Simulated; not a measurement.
**Single-point calculation, with input and output: CClF$_{2}$ (charge +1)**

System: CClF$_{2}$, charge +1.
Method: RKS r2SCAN-D4/def2-TZVPP.

The geometry comes from this level: PBE0-D4/def2-TZVP.

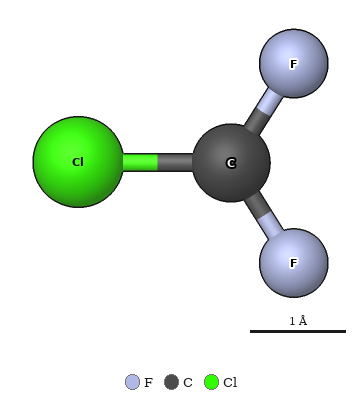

Figure 1. The structure as given in the input (ball-and-stick view, seen on its broad side). Bond lengths as drawn: C–Cl 1.61 Å and C–F 1.25 Å.

**Summary**

```json
{"quantity": "outcome", "value": "converged"}
{"quantity": "total energy", "value": "−18982.7210 eV"}
{"quantity": "mean-field energy", "value": "−18982.7093 eV"}
{"quantity": "dispersion energy", "value": "−0.0117 eV"}
{"quantity": "SCF solution under orbital rotations", "value": "stable"}
{"quantity": "hardware", "value": "2 threads of Arm Neoverse V1, 23 GiB of memory available, shared host"}
{"quantity": "wall time", "value": "2.7 s (CPU time 4.9 s)"}
{"quantity": "peak memory", "value": "0.15 GiB"}
```

**Input**
```yaml
crystal:
  periodic: [false, false, false]
  atoms:
    - {symbol: F, position_ang: [0.303353, 1.177409, -0.416440]}
    - {symbol: C, position_ang: [0.058898, 0.036864, 0.019895]}
    - {symbol: F, position_ang: [0.891484, -0.429571, 0.820036]}
    - {symbol: Cl, position_ang: [-1.253734, -0.784702, -0.423492]}
basis:
  gaussian: {orbitals: def2-TZVPP}
total_charge: 1
hamiltonian: {xc: r2scan, dispersion: d4}
```

Run as:
```bash
dft run in.yaml --threads 2 --pin off --events-out ev --progress --plain --max-ram 4352MiB
```

**What the program printed**
```
Functional definition: r2SCAN
  name "r2SCAN"
  cite "Furness, Kaplan, Ning, Perdew & Sun, J. Phys. Chem. Lett. 11, 8208 (2020) doi:10.1021/acs.jpclett.0c02405"
  cite "Furness, Kaplan, Ning, Perdew & Sun, J. Phys. Chem. Lett. 11, 9248 (2020) doi:10.1021/acs.jpclett.0c03077"
  parent r2scan
  parameter k0 = 0.174
  parameter k1 = 0.065
  parameter a1 = 4.9479
  exchange = r2scan_x(k0 = k0, k1 = k1, a1 = a1)
  correlation = r2scan_c
786 factors; their error is unknown
mean field evaluation 1: about -18974.9649 eV, gradient 7.2e1 eV
mean field evaluation 2: about -18954.9981 eV, gradient 1.3e2 eV
mean field evaluation 4: about -18982.4810 eV, gradient 1.1e1 eV
mean field evaluation 8: about -18982.7093 eV, gradient 2.8e-1 eV
mean field evaluation 16: about -18982.7093 eV, gradient 2.4e-5 eV
mean field -18982.70932924 eV, -697.6017009072 hartree, gradient 2.1e-5 eV, S^2 0.000000; 0 other end points of the search recorded, 0 dependent functions left out
reference -18982.70933464 eV, -697.6017011054 hartree; 20, 20 occupied and 115, 115 virtual orbitals, 786 factors
Total energy: -18982.72100000 eV, -697.6021297996 hartree
```
